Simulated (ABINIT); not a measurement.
# Atomic motion in the optical modes of TiS₂

TiS₂, trigonal, space group P3̄m1 (No. 164), with a = 3.314 Å and c = 5.451 Å. The arrows show how the atoms move in one of the vibrations at the zone centre; half a period later all arrows turn round. Modes computed with LDA in ABINIT, at the computed lattice constants.

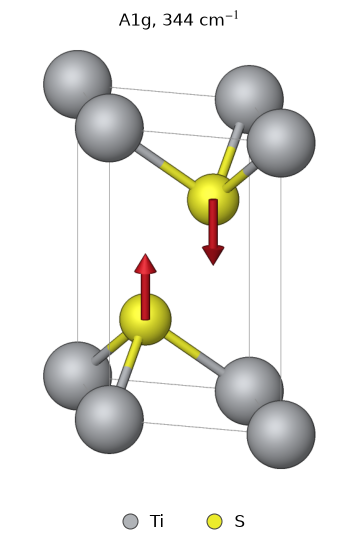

The A1g mode at 344 cm⁻¹: only S atoms move.

Wall times in the study that this comes from, which may hold more runs than are used here (ABINIT, LDA, TiS2, 3 atoms, k-mesh 9×9×6, cutoff 18 Ha), on shared hosts:

| run | hardware | wall time |
| --- | --- | --- |
| single point | 8 MPI ranks of Arm Neoverse N1 | 23 s |
| zone-centre linear response | 8 MPI ranks of Arm Neoverse N1 | 2.6 min |
| zone-centre analysis | 1 thread of Arm Neoverse N1 | 0.55 s |

Each time is that of one step. Some steps read the files of earlier runs, which need not all be listed here.
